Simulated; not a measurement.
# Photoemission and inverse photoemission of CsBr

CsBr in the cubic space group Pm3̄m; a = 4.286 Å. Calculated with the PBE functional and spin–orbit coupling (a plane-wave cutoff of 420 eV and 6 × 6 × 6 k-points); the density of states was taken on 12 × 12 × 12 k-points. Each shell's density of states is weighted with its atomic cross section and its angular factor (linearly polarised light, analyser at 30°) and broadened (Gaussian of 0.15 eV, Lorentzian of 0.1 eV growing by 0.03 eV per eV of depth). The inverse spectrum is the broadened density of empty states without matrix elements.

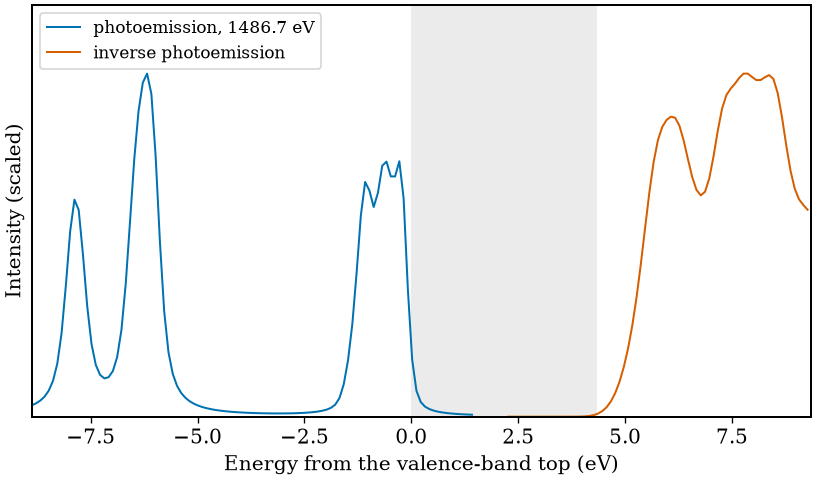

The levels leave a gap of 4.3 eV (shaded). Read at a tenth of each curve's maximum in the plot, the two spectra stand 4.8 eV apart: broadening carries the photoemission edge 0.1 eV into the gap and the inverse spectrum sets in 0.5 eV above the lowest empty state, since few states lie there. By the density of states the highest filled states are nearly all Br 4p (96 %). Weighted with their cross sections, the filled states in the plot are a mix of Cs 5p (57 %) and Br 4p (42 %).

PBE as a rule gives too small a gap.

The run (SCF, bands and DOS, PBE, spin-orbit, CsBr, 2 atoms, k-mesh 6×6×6, cutoff 420 eV, dense mesh 12×12×12) took 21 s on 4 threads of Arm Neoverse V2, shared host.
